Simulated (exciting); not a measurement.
# Y2CN2O2: the N K edge from the Bethe–Salpeter equation, part 2 of 3

Wanted: the near-edge spectrum and the bound core excitons at the N K edge of Y2CN2O2.

exciting sodium; X-ray absorption, core-level Bethe-Salpeter equation, exchange and statically screened direct term, Tamm-Dancoff, all-electron LAPW+lo LDA.

So far. Step 3 (A richer basis for the empty states): Against the first ground state the total energy moves by -3 meV an atom and the gap by 0.00 eV.

### Step 4. Screening, kernels and BSE for N atom 5

The absorber has 1 C at 1.23 Å (terminal, site symmetry 3m).

File input.xml:

```
<input>
  <title>Y2CN2O2</title>
  <structure speciespath="." autormt="false" epslat="1.0e-5">
    <crystal>
      <basevect>6.9900763293 0.0000000000 0.0000000000</basevect>
      <basevect>-3.4950381646 6.0535836756 0.0000000000</basevect>
      <basevect>0.0000000000 0.0000000000 15.4368990958</basevect>
    </crystal>
    <species speciesfile="Y.xml" rmt="1.706">
      <atom coord="0.6666666667 0.3333333333 0.3224803200"/>
      <atom coord="0.3333333333 0.6666666667 0.6775196800"/>
    </species>
    <species speciesfile="O.xml" rmt="1.630">
      <atom coord="0.6666666667 0.3333333333 0.6033406700"/>
      <atom coord="0.3333333333 0.6666666667 0.3966593300"/>
    </species>
    <species speciesfile="N.xml" rmt="1.124">
      <atom coord="0.0000000000 0.0000000000 0.8498500600"/>
      <atom coord="0.0000000000 0.0000000000 0.1501499400"/>
    </species>
    <species speciesfile="C.xml" rmt="1.124">
      <atom coord="0.0000000000 0.0000000000 0.0000000000"/>
    </species>
  </structure>
  <groundstate do="skip" xctype="LDA_PW" ngridk="5 5 2" rgkmax="6.5" gmaxvr="15" nempty="8" swidth="0.001" maxscl="100" epsengy="1e-5"/>
  <xs xstype="BSE" ngridk="4 4 2" ngridq="4 4 2" vkloff="0.097 0.273 0.493" rgkmax="6.5" nempty="48" gqmax="3" lmaxapwwf="5" lmaxemat="2" broad="0.01654" tevout="true">
    <energywindow intv="13.340 14.956" points="439"/>
    <screening screentype="full" nempty="73"/>
    <BSE xas="true" xasspecies="3" xasatom="1" xasedge="K" bsetype="singlet" nstlxas="1 44"/>
    <qpointset>
      <qpoint>0 0 0</qpoint>
    </qpointset>
    <plan>
      <doonly task="xsgeneigvec"/>
      <doonly task="writepmatxs"/>
      <doonly task="scrgeneigvec"/>
      <doonly task="scrwritepmat"/>
      <doonly task="screen"/>
      <doonly task="scrcoulint"/>
      <doonly task="exccoulint"/>
    </plan>
  </xs>
</input>
```

File input.xml for the last start (plan only):

```
  <plan>
    <doonly task="bse"/>
  </plan>
```

Run with:

```console
$ OMP_NUM_THREADS=1 mpirun -n 4 exciting
$ OMP_NUM_THREADS=4 exciting
```

Numbers of over 12 decimals in the logs are rounded to 6 here.

What it wrote:

```text
| EXCITING SODIUM started for task xsgeneigvec ( 301)                          =
One-shot GS runs for BSE calculations
One-shot GS runs for k+qmt/2 grids
Info(xsgeneigvec): Generating eigenvectors for Q-point      1
Info(xsgeneigvec): Generation of eigenvectors finished
| EXCITING SODIUM started for task writepmatxs ( 320)                          =
Info(writepmatxs): Momentum matrix elements finished
| EXCITING SODIUM started for task scrgeneigvec ( 401)                         =
One-shot GS runs for BSE calculations
One-shot GS runs for k+qmt/2 grids
Info(xsgeneigvec): Generating eigenvectors for Q-point      1
Using screening GS parameters.
Info(xsgeneigvec): Generation of eigenvectors finished
| EXCITING SODIUM started for task scrwritepmat ( 420)                         =
Info(writepmatxs): Momentum matrix elements finished
Info(scrwritepmat): Momentum matrix elements for screening finished
| EXCITING SODIUM started for task screen ( 430)                               =
Info(screenlauncher): Calculating screening for unshifted q-grid.
Info(screenlauncher): Number of q points:       8
Info(screenlauncher): lowest (partially)  unoccupied state:     25
Info(screenlauncher): highest (partially) occupied state  :     24
Info(screenlauncher): number of occupied states considered:   24
Info(screenlauncher): number of unoccupied states considered:   74
Info(screenlauncher): Starting loop over q-points
Info(screenlauncher): Screening for unshifted q-grid finished
Info(screenlauncher): Screening finished
| EXCITING SODIUM started for task scrcoulint ( 440)                           =
Info(scrcoulintlauncher): Setting up screened Coulomb interaction matrix W.
Info(scrcoulintlauncher): Using momentum transfer vectors from list :   1 to  1
Info(scrcoulintlauncher): Calculating screened Coulomb interaction matrix W
Info(scrcoulintlauncher): Momentum transfer list index: iqmt=  1
Info(scrcoulintlauncher): Momentum transfer: vqmtl=   0.000   0.000   0.000
Info(scrcoulintlauncher): Calculating RR block of W
Info(scrcoulint): Inspecting occupations...
Info(setranges_modxs): Number of non-reduced k-points:       32
Info(setranges_modxs): Number of states considered:       73
Info(setranges_modxs): Number of (partially) occupied states:        2
Info(setranges_modxs): Highest (partially) occupied states:       24
Info(setranges_modxs): Number of (partially) unoccupied states:       49
Info(setranges_modxs): Lowest (partially) unoccupied states:       25
Info(scrcoulint): Selecting transitions...
Info(select_transitions): Inspecting transitions in the  band interval:
  lowest occupied state:   1
  highest occupied state:   2
  lowest unoccupied state:  25
  highest unoccupied state:  68
  Opening gap with a scissor of:      0.000/H      0.000/eV
Info(select_transitions): Number of participating transitions:    2816
Info(scrcoulint): Size of file SCCLI will be about     0.060928 GB
Info(scrcoulint): Using q-grid
Info(scrcoulint): Number of reduced q-points:      8
Info(scrcoulint): Number of non-reduced q-points:     32
Info(scrcoulint): Calculating W(G1,G2,qr) fourier coefficients
Info(scrcoulint): Calculating W matrix elements
Info(scrcoulintlauncher): Screened coulomb interaction finished for iqmt=   1
| EXCITING SODIUM started for task exccoulint ( 441)                           =
Info(exccoulintlauncher): Setting up exchange interaction matrix V.
Info(exccoulintlauncher): Using momentum transfer vectors from list :   1 to  1
Info(exccoulintlauncher):Calculating exchange interaction matrix V
Info(exccoulintlauncher): Momentum transfer list index: iqmt=  1
Info(exccoulintlauncher): Momentum transfer: vqmtl=   0.000   0.000   0.000
Info(exccoulintlauncher): Calculating RR block of V
Info(exccoulint): Inspecting occupations...
Info(setranges_modxs): Number of non-reduced k-points:       32
Info(setranges_modxs): Number of states considered:       73
Info(setranges_modxs): Number of (partially) occupied states:        2
Info(setranges_modxs): Highest (partially) occupied states:       24
Info(setranges_modxs): Number of (partially) unoccupied states:       49
Info(setranges_modxs): Lowest (partially) unoccupied states:       25
Info(exccoulint): Selecting transitions...
Info(select_transitions): Inspecting transitions in the  band interval:
  lowest occupied state:   1
  highest occupied state:   2
  lowest unoccupied state:  25
  highest unoccupied state:  68
  Opening gap with a scissor of:      0.000/H      0.000/eV
Info(select_transitions): Number of participating transitions:    2816
Info(exccoulint): Size of file EXCLI will be about     0.060928 GB
Info(exccoulint): Generating plane wave matrix elements for momentum transfer iqmt=   1
  Timing (in seconds)	   :     426.367
Info(exccoulint): Generating V matrix elements
Info(exccoulint): Zeroing Coulomb potential at G+qmt index:  1
Info(exccoulintlauncher): Exchange interaction finished for iqmt=   1
| EXCITING SODIUM started for task bse ( 445)                                  =
Info(bselauncher): Init time:    0.974646
Info(bselauncher): Setting up and diagonalizing BSE Hamiltonian.
Info(bselauncher): Using momentum transfer vectors from list :   1 to  1
Info(bselauncher): Distributing qmt-points over   1 processes.
Info(bselauncher): BSE type: singlet
Info(bselauncher): Momentum transfer list index: iqmt=  1
Info(bselauncher): Momentum transfer: vqmtl=   0.000   0.000   0.000
Info(bse): Inspecting occupations...
Info(setranges_modxs): Number of non-reduced k-points:       32
Info(setranges_modxs): Number of states considered:       73
Info(setranges_modxs): Number of (partially) occupied states:        2
Info(setranges_modxs): Highest (partially) occupied states:       24
Info(setranges_modxs): Number of (partially) unoccupied states:       49
Info(setranges_modxs): Lowest (partially) unoccupied states:       25
Info(select_transitions): Inspecting transitions in the  band interval:
  lowest occupied state:   1
  highest occupied state:   2
  lowest unoccupied state:  25
  highest unoccupied state:  68
  Opening gap with a scissor of:      0.000/H      0.000/eV
Info(select_transitions): Number of participating transitions:    2816
Info(bse): Selecting transitions...
Info(bse):bsegap (eV):   375.219154
Info(bse): Assembling BSE matrix
  RR/RA blocks of global BSE-Hamiltonian:
  Size of the Hamiltonian:    2816
  Number of k-points:      32
  Distributing matrix to   1 processes
  Local matrix shape   2816 x  2816
Info(bse): max local RAM needed for BSE matrices ~     0.118164 GB
Info(setup_bse_block): Setting up RR part of hamiltonian
Info(setup_bse_block): Singlet spin state
Info(bse): Diagonalizing RR Hamiltonian (TDA)
Info(bse): Invoking Lapack routine ZHEEVR
      2816 eigen solutions found in the interval:
         i1=       1 i2=    2816
Info(bse): Writing excition energies and oscillator strengths to text file.
Info(makespectrum_dist): Making spectrum using formula for coupling with time reversed AR basis.
Info(makespectrum_dist): Using formalism for vanishing momentum transfer.
Info(writederived): Writing quantities derived from the macroscopic dielectric function.
Info(bselauncher): Spectrum finished for iqmt=  1
Info(bselauncher): All done for BSE type singlet
```

The job ended after 24 min (4 MPI ranks of Arm Neoverse V1, shared host).

Wall time by task: xsgeneigvec 2.1 min, writepmatxs 9.1 s, scrgeneigvec 2.1 min, scrwritepmat 13 s, screen 3.9 min, scrcoulint 8.3 min, exccoulint 7.2 min, bse 14 s.

The N K spectrum of N atom 5 (energy from the Kohn–Sham onset, core level to the lowest empty state found on the meshes used, 374.99 eV; the ground-state mesh sets it, and the shifted mesh has its lowest transition 0.23 eV above it; Im ε scaled to the maximum of the singlet run; cut below the end of the band set):

```csv
E (eV),isotropic,ε ⊥ c,ε ∥ c
-5.0,0.02,0.03,0.01
-4.0,0.04,0.05,0.01
-3.0,0.08,0.11,0.02
-2.0,0.32,0.47,0.04
-1.0,0.70,0.98,0.14
0.0,0.27,0.36,0.09
1.0,0.32,0.41,0.13
2.0,0.27,0.27,0.25
3.0,0.35,0.27,0.52
4.0,0.40,0.39,0.41
5.0,0.29,0.21,0.44
6.0,0.34,0.13,0.76
7.0,0.19,0.14,0.30
8.0,0.12,0.11,0.15
9.0,0.10,0.11,0.09
10.0,0.08,0.09,0.07
11.0,0.08,0.09,0.06
12.0,0.08,0.10,0.05
13.0,0.09,0.09,0.07
14.0,0.08,0.08,0.07
15.0,0.11,0.11,0.11
16.0,0.10,0.11,0.09
17.0,0.11,0.11,0.09
18.0,0.10,0.12,0.08
19.0,0.12,0.14,0.08
20.0,0.11,0.11,0.09
```

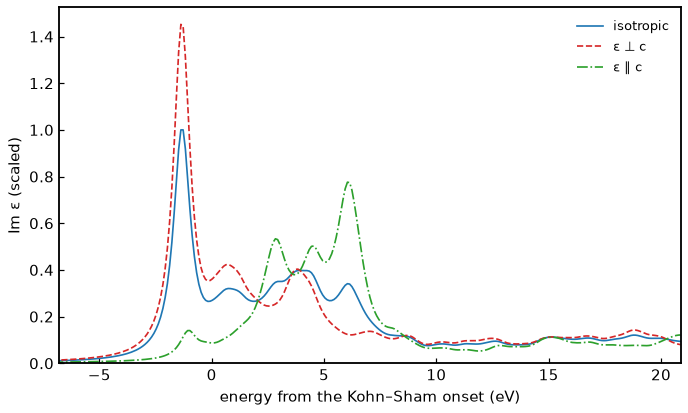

The N K edge of N atom 5.

Maxima (height): -1.3 eV (1.00), 0.7 eV (0.32), 3.9 eV (0.40) and 6.0 eV (0.34).

The Hamiltonian has 2816 rows. The lowest groups of eigenvalues and the brightest ones, on the scale above (the program counts from the shifted mesh's onset, 0.23 eV higher). Core spinors bring spin-forbidden partners, so dark means forbidden by spin or by symmetry, and the shifted mesh splits states that symmetry would keep together:

```csv
energy (eV),states within 10 meV,relative strength
-1.421,2,dark
-1.328,2,1.00
-1.054,1,dark
-1.042,1,0.040
-0.294,2,0.0063
-0.242,2,2.1e-4
2.740,2,0.023
4.457,2,0.022
6.123,1,0.089
6.429,2,0.024
6.461,2,0.025
```

### Step 5. Independent particles

input.xml, as its differences from that of step 4:

```diff
@@ -28,3 +28,3 @@
     <screening screentype="full" nempty="73"/>
-    <BSE xas="true" xasspecies="3" xasatom="1" xasedge="K" bsetype="singlet" nstlxas="1 44"/>
+    <BSE xas="true" xasspecies="3" xasatom="1" xasedge="K" bsetype="IP" nstlxas="1 44"/>
     <qpointset>
@@ -33,9 +33,3 @@
     <plan>
-      <doonly task="xsgeneigvec"/>
-      <doonly task="writepmatxs"/>
-      <doonly task="scrgeneigvec"/>
-      <doonly task="scrwritepmat"/>
-      <doonly task="screen"/>
-      <doonly task="scrcoulint"/>
-      <doonly task="exccoulint"/>
+      <doonly task="bse"/>
     </plan>
```

Run with:

```console
$ OMP_NUM_THREADS=4 exciting
```

What it wrote:

```text
| EXCITING SODIUM started for task bse ( 445)                                  =
Info(bselauncher): Init time:    0.965838
Info(bselauncher): Setting up and diagonalizing BSE Hamiltonian.
Info(bselauncher): Using momentum transfer vectors from list :   1 to  1
Info(bselauncher): Distributing qmt-points over   1 processes.
Info(bselauncher): BSE type: IP
Info(bselauncher): Momentum transfer list index: iqmt=  1
Info(bselauncher): Momentum transfer: vqmtl=   0.000   0.000   0.000
Info(bse): Inspecting occupations...
Info(setranges_modxs): Number of non-reduced k-points:       32
[...]
highest unoccupied state:  68
  Opening gap with a scissor of:      0.000/H      0.000/eV
Info(select_transitions): Number of participating transitions:    2816
Info(bse): Selecting transitions...
Info(bse):bsegap (eV):   375.219154
Info(bse): IP requested, nothing much to do
Info(bse): Writing excition energies and oscillator strengths to text file.
Info(makespectrum_dist): Making spectrum using formula for coupling with time reversed AR basis.
Info(makespectrum_dist): Using formalism for vanishing momentum transfer.
Info(writederived): Writing quantities derived from the macroscopic dielectric function.
Info(bselauncher): Spectrum finished for iqmt=  1
Info(bselauncher): All done for BSE type IP
```

The job ended after 3 s (4 threads).

Maxima (height): 2.8 eV (0.36), 6.2 eV (0.43), 9.5 eV (0.44), 13.6 eV (0.15) and 17.6 eV (0.15); 1 lower ones aren't listed. The spectrum differs from the singlet run by 79 % r.m.s. Moving the earlier curve by +3.9 eV leaves 44 %. The highest maximum lies at 9.5 eV (0.44), against -1.3 eV (1.00).

### Step 6. Exchange alone

input.xml, as its differences from that of step 5:

```diff
@@ -28,3 +28,3 @@
     <screening screentype="full" nempty="73"/>
-    <BSE xas="true" xasspecies="3" xasatom="1" xasedge="K" bsetype="IP" nstlxas="1 44"/>
+    <BSE xas="true" xasspecies="3" xasatom="1" xasedge="K" bsetype="RPA" nstlxas="1 44"/>
     <qpointset>
```

Run with:

```console
$ OMP_NUM_THREADS=4 exciting
```

What it wrote:

```text
| EXCITING SODIUM started for task bse ( 445)                                  =
Info(bselauncher): Init time:    0.964250
Info(bselauncher): Setting up and diagonalizing BSE Hamiltonian.
Info(bselauncher): Using momentum transfer vectors from list :   1 to  1
Info(bselauncher): Distributing qmt-points over   1 processes.
Info(bselauncher): BSE type: RPA
Info(bselauncher): Momentum transfer list index: iqmt=  1
Info(bselauncher): Momentum transfer: vqmtl=   0.000   0.000   0.000
Info(bse): Inspecting occupations...
Info(setranges_modxs): Number of non-reduced k-points:       32
[...]
Info(setup_bse_block): Setting up RR part of hamiltonian
Info(setup_bse_block): Using RPA approximation
Info(bse): Diagonalizing RR Hamiltonian (TDA)
Info(bse): Invoking Lapack routine ZHEEVR
      2816 eigen solutions found in the interval:
         i1=       1 i2=    2816
Info(bse): Writing excition energies and oscillator strengths to text file.
Info(makespectrum_dist): Making spectrum using formula for coupling with time reversed AR basis.
Info(makespectrum_dist): Using formalism for vanishing momentum transfer.
Info(writederived): Writing quantities derived from the macroscopic dielectric function.
Info(bselauncher): Spectrum finished for iqmt=  1
Info(bselauncher): All done for BSE type RPA
```

It took 15 s on 4 threads.

Maxima (height): 2.9 eV (0.35), 6.3 eV (0.44), 9.6 eV (0.45), 13.6 eV (0.16) and 17.6 eV (0.15); 1 lower ones aren't listed. The spectrum differs from the independent-particle run by 5 % r.m.s.

### Step 7. Broadening

Changed against the first singlet run: half width (eV) from 0.45 to 1.35.

input.xml, as its differences from that of step 6:

```diff
@@ -25,6 +25,6 @@
   <groundstate do="skip" xctype="LDA_PW" ngridk="5 5 2" rgkmax="6.5" gmaxvr="15" nempty="8" swidth="0.001" maxscl="100" epsengy="1e-5"/>
-  <xs xstype="BSE" ngridk="4 4 2" ngridq="4 4 2" vkloff="0.097 0.273 0.493" rgkmax="6.5" nempty="48" gqmax="3" lmaxapwwf="5" lmaxemat="2" broad="0.01654" tevout="true">
+  <xs xstype="BSE" ngridk="4 4 2" ngridq="4 4 2" vkloff="0.097 0.273 0.493" rgkmax="6.5" nempty="48" gqmax="3" lmaxapwwf="5" lmaxemat="2" broad="0.04961" tevout="true">
     <energywindow intv="13.340 14.956" points="439"/>
     <screening screentype="full" nempty="73"/>
-    <BSE xas="true" xasspecies="3" xasatom="1" xasedge="K" bsetype="RPA" nstlxas="1 44"/>
+    <BSE xas="true" xasspecies="3" xasatom="1" xasedge="K" bsetype="singlet" nstlxas="1 44"/>
     <qpointset>
```

Run with:

```console
$ OMP_NUM_THREADS=4 exciting
```

What it wrote:

```text
| EXCITING SODIUM started for task bse ( 445)                                  =
Info(bselauncher): Init time:    0.963854
Info(bselauncher): Setting up and diagonalizing BSE Hamiltonian.
Info(bselauncher): Using momentum transfer vectors from list :   1 to  1
Info(bselauncher): Distributing qmt-points over   1 processes.
Info(bselauncher): BSE type: singlet
Info(bselauncher): Momentum transfer list index: iqmt=  1
Info(bselauncher): Momentum transfer: vqmtl=   0.000   0.000   0.000
Info(bse): Inspecting occupations...
[...]
Info(setup_bse_block): Setting up RR part of hamiltonian
Info(setup_bse_block): Singlet spin state
Info(bse): Diagonalizing RR Hamiltonian (TDA)
Info(bse): Invoking Lapack routine ZHEEVR
      2816 eigen solutions found in the interval:
         i1=       1 i2=    2816
Info(bse): Writing excition energies and oscillator strengths to text file.
Info(makespectrum_dist): Making spectrum using formula for coupling with time reversed AR basis.
Info(makespectrum_dist): Using formalism for vanishing momentum transfer.
Info(writederived): Writing quantities derived from the macroscopic dielectric function.
Info(bselauncher): Spectrum finished for iqmt=  1
Info(bselauncher): All done for BSE type singlet
```

Elapsed: 15 s, on 4 threads.

Against the singlet run the r.m.s. difference is 36 %. The highest maximum lies at -1.2 eV (0.40), against -1.3 eV (1.00). Only the width of each line changes; the area stays. A table step wider than the lines misses their tops.

| E (eV) | first run | this run |
| --- | --- | --- |
| -11.0 | 0.00 | 0.01 |
| -10.0 | 0.01 | 0.01 |
| -9.0 | 0.01 | 0.02 |
| -8.0 | 0.01 | 0.02 |
| -7.0 | 0.01 | 0.03 |
| -6.0 | 0.01 | 0.04 |
| -5.0 | 0.02 | 0.06 |
| -4.0 | 0.04 | 0.09 |
| -3.0 | 0.08 | 0.16 |
| -2.0 | 0.32 | 0.31 |
| -1.0 | 0.70 | 0.40 |
| 0.0 | 0.27 | 0.32 |
| 1.0 | 0.32 | 0.29 |
| 2.0 | 0.27 | 0.29 |
| 3.0 | 0.35 | 0.31 |
| 4.0 | 0.40 | 0.31 |
| 5.0 | 0.29 | 0.28 |
| 6.0 | 0.34 | 0.25 |
| 7.0 | 0.19 | 0.20 |
| 8.0 | 0.12 | 0.15 |
| 9.0 | 0.10 | 0.12 |
| 10.0 | 0.08 | 0.10 |
| 11.0 | 0.08 | 0.10 |
| 12.0 | 0.08 | 0.09 |
| 13.0 | 0.09 | 0.09 |
| 14.0 | 0.08 | 0.09 |
| 15.0 | 0.11 | 0.10 |
| 16.0 | 0.10 | 0.10 |
| 17.0 | 0.11 | 0.10 |
| 18.0 | 0.10 | 0.10 |
| 19.0 | 0.12 | 0.10 |
| 20.0 | 0.11 | 0.10 |

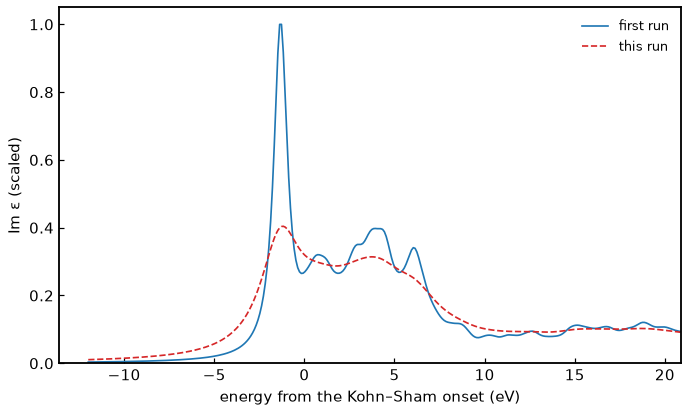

This run beside the first singlet run.

[end of part 2 of 3]

[Banner, clock and machine lines of the logs are left out without a mark of their own.]

[Logs are printed without paths, hosts, clocks, repeated set-up lines and the standing remarks that a program may print on its own settings, such as how far it seeks lower states.]

[Hosts, paths, dates, database ids (printed as entryN), source tags and the programs' standing remarks are cut or masked in the printed files.]
